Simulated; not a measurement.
# Single-point calculation, with input and output: GeSe$_{2}$

The run: single-point calculation of GeSe$_{2}$ (6 atoms in the cell). Method and program: DFT PBE, scalar-relativistic, plane waves, PAW, no spin polarisation.

The structure derives from an entry of the Crystallography Open Database. It belongs to a series of runs on one base structure; here: bands on a fine mesh, Fermi surface.

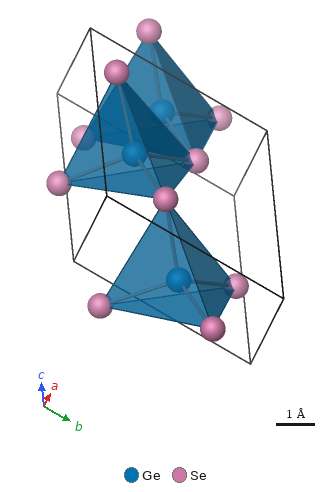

Fig. 1: The structure as given in the input (polyhedral view of the reduced cell, seen at an oblique angle; polyhedra are completed across the faces of the cell).

The input
```yaml
crystal:
  lattice:
    - [-2.7479350422, 2.7479350422, 4.9893877075]
    - [2.7479350422, -2.7479350422, 4.9893877075]
    - [2.7479350422, 2.7479350422, -4.9893877075]
  atoms:
    - { symbol: Ge, position: [0.5, 0.5, 0.0] }
    - { symbol: Ge, position: [0.25, 0.75, 0.5] }
    - { symbol: Se, position: [0.3751891574, 0.8964925323, 0.0215148637] }
    - { symbol: Se, position: [0.1035074677, 0.1250223314, 0.4786966251] }
    - { symbol: Se, position: [0.8749776686, 0.3536742937, 0.9784851363] }
    - { symbol: Se, position: [0.6463257063, 0.6248108426, 0.5213033749] }
basis:
  ecutwfc: 420
  ecutrho_ratio: 4
kpoints:
  mp_grid: { grid: [8, 8, 8] }
hamiltonian:
  xc: pbe
scf:
  occupations: { method: gaussian, width: 0.05 }
output:
  forces: true
  stress: true
  eigenvalues: true
  eigenstates:
    nscf_kmesh: { grid: [12, 12, 12] }
    de_dk: true
    e_range: [-2.5, 3.482771609097]
  write_density: true
  write_potential: true
  elf: true
  volumetric_format: npy
```

Hardware: 8 threads of AMD EPYC (Zen 5), 32 GiB of memory available, shared host.

Run as:
```bash
dft run input.yaml --threads 8 --pin off --max-ram 15360MiB --backend cpu --events-out ev --progress --plain --runs-dir out
```

Log
```
Engine: dft, x86_64-unknown-linux-gnu
Pseudopotentials: kind: paw
Pseudopotential: Ge, paw, valence charge 14, recommended cutoff 420 eV (normal), Ge.paw
Pseudopotential: Se, paw, valence charge 16, recommended cutoff 420 eV (normal), Se.paw
Functional definition: PBE
  parameter kappa = 0.804
  parameter beta = 0.06672455060314922
  exchange = pbe_x(kappa = kappa, mu = beta*pi^2/3)
  correlation = pbe_c(beta = beta)
Crystal: 6 atoms, lattice volume = 150.702 Å³
Basis set: ecut = 420 eV, 2929 PW (Γ), exchange–correlation on 90×90×90 points (8 copies of the dense FFT grid, shifted against one another)
Bands: 56, of which v1, the nominal top of the filled ones, is band 46 counted from 1 (45 counted from 0)
Symmetry: 4 space group operations
Space group: I-4 (ITA 82), of the structure as read, at distance tolerance 5.3e-5 Å
k-points: 78 of 512 (time reversal used)
Non-local potential: Ge, projectors of the file, l = 0: 2, l = 1: 2, l = 2: 3, l = 3: 1
Non-local potential: Se, projectors of the file, l = 0: 2, l = 1: 2, l = 2: 3, l = 3: 1
PAW form: soft (Blöchl's): semilocal exchange-correlation on the pseudo side does not see the compensation charge
PAW one-centre angular grid: Ge, 590 points (default); XC on 64 Gauss nodes
PAW one-centre angular grid: Se, 590 points (default); XC on 64 Gauss nodes
Initial density: superposition of atomic densities (neutral atoms: chi_scale 0, normalization atom), corrected by the library's trained network
Initial wavefunctions: pseudopotential atomic-orbital guess
Functional: x = pbe(κ = 0.804, μ = 0.2195149727645171), c = pbe(β = 0.06672455060314922)
SCF iter   1: F=—  HF=-30467.593562 eV  |F-HF|=—  |Δ(HF+E_count)|=         —  Δρ=1.26e-3  dr2=2.00e-3  ethr=1.77e-3  ⟨swp⟩=6.1  Hψ=16055  notcnv=0  defer=1
preconditioner: auto → Resta (q_TF=auto, 2.513 Å⁻¹)  ε∞=3.7  [insulator: Δε(μ)=0.985 eV  Ē_g=10.335 eV  σ=0.050 eV  W_gap=1.00  n_scr=34 (ndim 8)  ℏωp=17.1 eV  f_vac=0.050  D(μ)=0.00/eV (n_scr^D=0)  ε∞_Penn≈3.7]
SCF iter   2: F=—  HF=-30467.592675 eV  |F-HF|=—  |Δ(HF+E_count)|=   8.87e-4  Δρ=7.83e-4  dr2=6.38e-4  ethr=2.18e-6  ⟨swp⟩=2.0  Hψ=7115  notcnv=0  defer=103
SCF iter   3: F=—  HF=-30467.592841 eV  |F-HF|=—  |Δ(HF+E_count)|=   1.67e-4  Δρ=2.25e-4  dr2=5.41e-5  ethr=6.94e-7  ⟨swp⟩=2.0  Hψ=6205  notcnv=0  defer=103
SCF iter   4: F=—  HF=-30467.592840 eV  |F-HF|=—  |Δ(HF+E_count)|=   1.75e-6  Δρ=9.42e-5  dr2=9.04e-6  ethr=5.88e-8  ⟨swp⟩=2.0  Hψ=6205  notcnv=0  defer=103
SCF iter   5: F=—  HF=-30467.592843 eV  |F-HF|=—  |Δ(HF+E_count)|=   3.48e-6  Δρ=3.30e-5  dr2=1.18e-6  ethr=9.83e-9  ⟨swp⟩=2.1  Hψ=7750  notcnv=0  defer=103
SCF iter   6: F=—  HF=-30467.592887 eV  |F-HF|=—  |Δ(HF+E_count)|=   4.37e-5  Δρ=1.69e-5  dr2=2.88e-7  ethr=1.28e-9  ⟨swp⟩=2.0  Hψ=7765  notcnv=0  defer=103
SCF iter   7: F=—  HF=-30467.592887 eV  |F-HF|=—  |Δ(HF+E_count)|=   1.15e-7  Δρ=3.21e-6  dr2=1.50e-8  ethr=3.13e-10  ⟨swp⟩=2.0  Hψ=6205  notcnv=0  defer=103
SCF iter   8: F=—  HF=-30467.592887 eV  |F-HF|=—  |Δ(HF+E_count)|=   1.66e-8  Δρ=7.71e-7  dr2=8.57e-10  ethr=1.63e-11  ⟨swp⟩=2.1  Hψ=7493  notcnv=0  defer=103
SCF iter   9: F=—  HF=-30467.592887 eV  |F-HF|=—  |Δ(HF+E_count)|=  8.11e-10  Δρ=1.69e-7  dr2=4.69e-11  ethr=1.00e-12  ⟨swp⟩=2.0  Hψ=6205  notcnv=0  defer=103
SCF iter  10: F=-30467.592887 eV  HF=-30467.592887 eV  |F-HF|=3.64e-12  |Δ(HF+E_count)|=  8.37e-11  Δρ=3.37e-8  dr2=1.96e-12  ethr=1.00e-12  ⟨swp⟩=9.8  Hψ=19889  notcnv=0
SCF 1 converged in 10 iterations: F = -30467.592887 eV  dr2 = 1.96e-12
  greatest PAW one-centre occupation: 1.000 electrons in one spin orbital (limit 2), on the Se atom at site 2 (counted from 0), in its partial waves of l = 2
```

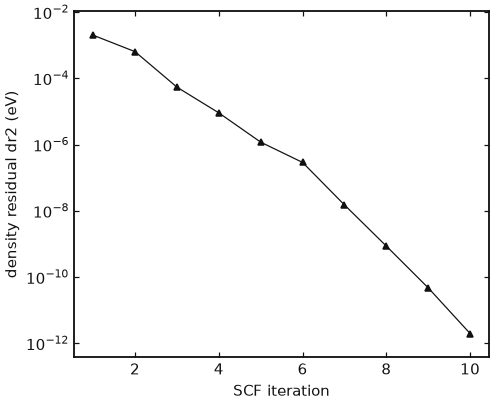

Fig. 2: Convergence of the self-consistent field: density residual dr2 against the SCF iteration. The residual falls at every step.

```
NSCF: frozen V_eff on 242 k-points
SCF converged after 10 iterations
Free energy (F): -30467.592887 eV
Harris-Foulkes:  -30467.592887 eV  (|F-HF|=3.64e-12)
Internal energy: -30467.592887 eV  (E = F + TS)
E sigma→0 (E₀):  -30467.592887 eV
Fermi energy:    7.764378 eV
--- Per-component energies (eV) ---
  E_band       = -1910.924157
  E_kinetic    = 695.556159
  E_local      = -15214.528123  (includes V_loc(G=0)·N_el)
  E_nonlocal   = -1542.803945
  E_hartree    = 7212.415498
  E_xc         = -567.116748
  E_vxc        = -520.710202  (∫ρ·V_xc dr)
  E_paw        = -11686.881533  (= ΣΔE_a)
  E_vpaw       = 246.732738  (= ΣTr[D̂ρ^β])
  E_aug_tail   = -0.001717  (compensation charges beyond the density's cutoff)
  E_ewald      = -9364.232479
  E_smearing   = -0.000000  (= −TS)
  E_closure    = -0.000000  (closes the sum)
  Σ components = -30467.592887   (vs F -30467.592887, Δ=0.00e0)
--- Forces (eV/Å), atoms counted from 1 ---
  atom   1  Ge     0.00000000     0.00000000     0.00000000
  atom   2  Ge     0.00000000     0.00000000     0.00000000
  atom   3  Se    -0.00106849    -0.00015255    -0.00328815
  atom   4  Se    -0.00015255     0.00106849     0.00328815
  atom   5  Se     0.00106849     0.00015255    -0.00328815
  atom   6  Se     0.00015255    -0.00106849     0.00328815
  max |Σ_I F_I| component: 6.68e-17 eV/Å
--- Stress (GPa, compression-positive) ---
        3.318810       0.000000      -0.000000
       -0.000000       3.318810      -0.000000
       -0.000000      -0.000000       3.453488
  P = ⅓ Tr σ = 3.3637 GPa (33.637 kbar)
--- Band table (eV; the first three rows and the last of 78) ---
  k-point 0: bands = ["-40.1819", "-40.1815", "-40.1812", "-40.1812", "-40.1796", "-40.1794", "-40.1794", "-40.1792", "-40.0298", "-40.0294", "-40.0294", "-40.0293", "-39.9836", "-39.9835", "-39.9831", "-39.9831", "-39.9505", "-39.9504", "-39.9504", "-39.9504", "-17.7522", "-17.7455", "-17.7455", "-17.7397", "-17.7302", "-17.7302", "-17.7109", "-17.7100", "-17.7059", "-17.7048", "-7.3504", "-5.1958", "-5.1958", "-4.9416", "-1.9321", "0.6256", "2.7441", "2.7441", "3.1854", "3.3341", "4.4333", "4.9162", "4.9162", "7.0129", "7.0129", "7.2735", "8.7410", "8.8422", "9.1864", "11.3684", "11.3684", "11.5980", "13.2420", "13.2420", "14.5384", "15.0570"]
  k-point 1: bands = ["-40.1818", "-40.1815", "-40.1812", "-40.1812", "-40.1796", "-40.1794", "-40.1794", "-40.1792", "-40.0297", "-40.0294", "-40.0294", "-40.0293", "-39.9835", "-39.9834", "-39.9832", "-39.9832", "-39.9505", "-39.9504", "-39.9503", "-39.9503", "-17.7520", "-17.7457", "-17.7448", "-17.7396", "-17.7308", "-17.7307", "-17.7105", "-17.7098", "-17.7060", "-17.7050", "-7.2597", "-5.3097", "-5.2569", "-4.9620", "-1.8146", "0.5241", "2.6099", "2.7520", "3.3817", "3.4933", "4.5436", "4.9109", "5.0223", "6.3239", "6.9769", "7.0156", "9.0168", "9.2142", "9.7319", "11.2024", "11.4115", "11.9169", "12.8643", "13.1229", "14.7315", "15.0933"]
  k-point 2: bands = ["-40.1817", "-40.1815", "-40.1813", "-40.1813", "-40.1796", "-40.1794", "-40.1793", "-40.1792", "-40.0297", "-40.0294", "-40.0294", "-40.0293", "-39.9835", "-39.9834", "-39.9832", "-39.9832", "-39.9505", "-39.9505", "-39.9503", "-39.9503", "-17.7516", "-17.7465", "-17.7430", "-17.7391", "-17.7322", "-17.7321", "-17.7096", "-17.7092", "-17.7062", "-17.7055", "-7.0019", "-5.5718", "-5.3856", "-5.0519", "-1.5465", "0.1782", "2.5997", "3.1076", "3.1156", "3.9302", "4.7508", "4.8992", "5.3166", "6.0552", "6.4103", "6.9221", "9.1252", "9.3823", "10.7205", "11.3110", "11.6639", "11.9231", "12.1757", "13.2864", "14.6069", "15.0336"]
  k-point 77: bands = ["-40.1817", "-40.1817", "-40.1812", "-40.1812", "-40.1794", "-40.1794", "-40.1794", "-40.1794", "-40.0295", "-40.0295", "-40.0294", "-40.0294", "-39.9835", "-39.9835", "-39.9831", "-39.9831", "-39.9504", "-39.9504", "-39.9504", "-39.9504", "-17.7480", "-17.7480", "-17.7463", "-17.7454", "-17.7275", "-17.7275", "-17.7107", "-17.7106", "-17.7054", "-17.7051", "-6.4290", "-6.4261", "-5.2444", "-5.2444", "-0.5977", "-0.5955", "3.4315", "3.4315", "4.2715", "4.2735", "4.9685", "4.9685", "5.0743", "5.0767", "6.4968", "6.4968", "8.2563", "8.2580", "9.5141", "9.5141", "11.1380", "11.1393", "13.2266", "13.2324", "14.1191", "14.1191"]
--- Fermi surface from the table of eigenstates not read: on its mesh, or on one of the eight of every second point, the electrons fill whole bands (an insulator's do; a metal wants a denser output.eigenstates.nscf_kmesh) ---
```

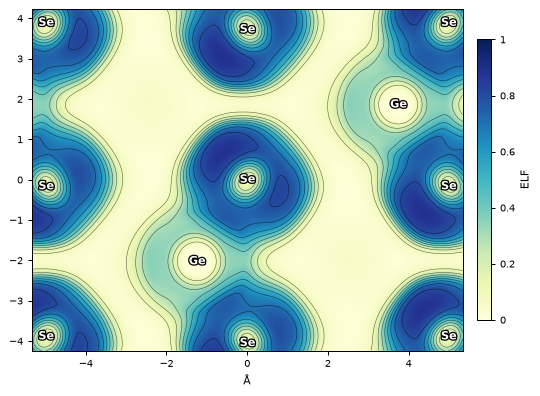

Fig. 3: ELF on the (110) plane of the conventional cell. The section cuts through Ge and Se sites. Ge–Se (2.38 Å): the ELF is about 0.75 at the midpoint. Core electrons are frozen (PAW), so the fields are smoothed inside the atomic spheres.

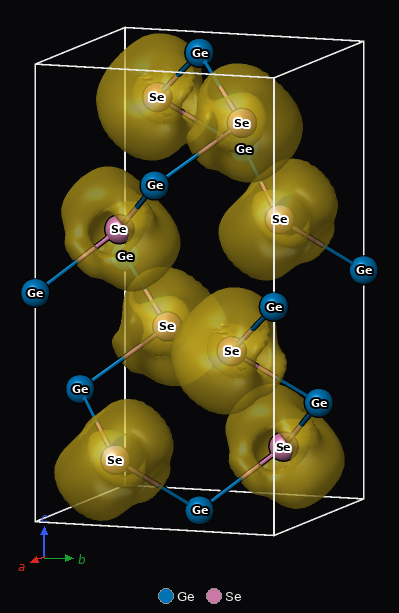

Fig. 4: Isosurface of the ELF at 0.7 (yellow), seen slightly off an axis. Only the valence region is drawn (cores and ρ < 0.01 e/Å³ removed). Sticks mark near contacts. The outline is the cell set on symmetry axes. Values along the shortest contacts: Ge–Se (2.38 Å): the ELF is about 0.75 at the midpoint.

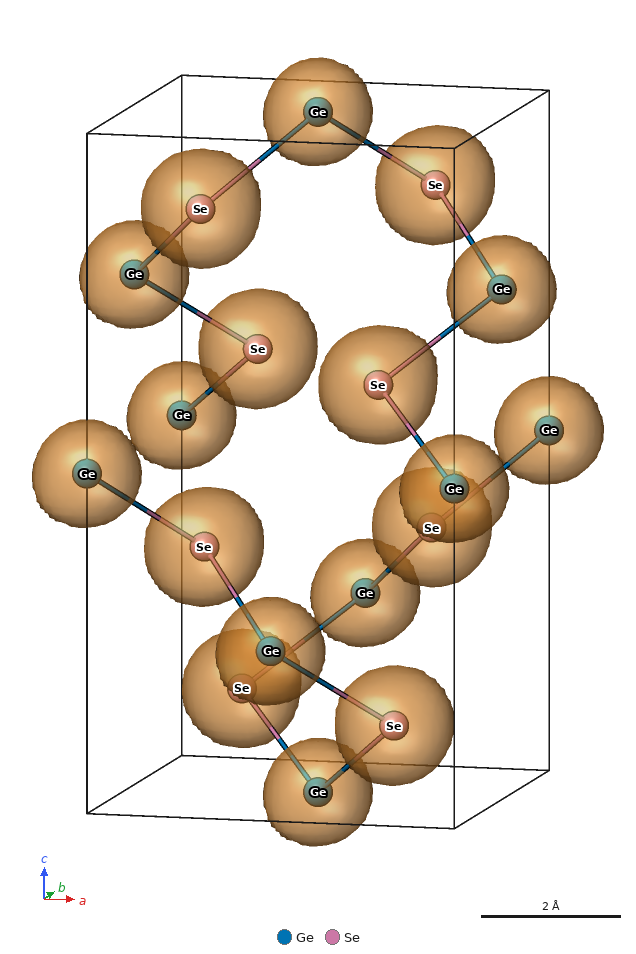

Fig. 5: Isosurface of the valence pseudo-density at 0.8 e/Å³ (orange), seen slightly off an axis. Sticks mark near contacts. The outline is the cell set on symmetry axes. At this value the density breaks into separate islands; it holds about 75 % of the electrons treated as valence (semicore included). It is pinched off along the Ge–Se (2.38 Å) contacts. On the grid the lowest density along these lines, outside the cores, is 0.58 e/Å³ (Ge–Se, 2.38 Å).

Key numbers

| quantity | value |
| --- | --- |
| outcome | converged |
| space group (tolerance 0.01 Å) | I-42d (122) |
| electrons treated | 92 |
| free energy | −30467.5929 eV |
| Fermi energy | 7.764 eV |
| gap on the k-point mesh | 0.98 eV |
| pressure | 3.36 GPa |
| largest force (length of the vector) | 0.003 eV/Å |
| wall time | 8.6 s (CPU time 66 s) |
| peak memory | 1.7 GiB |
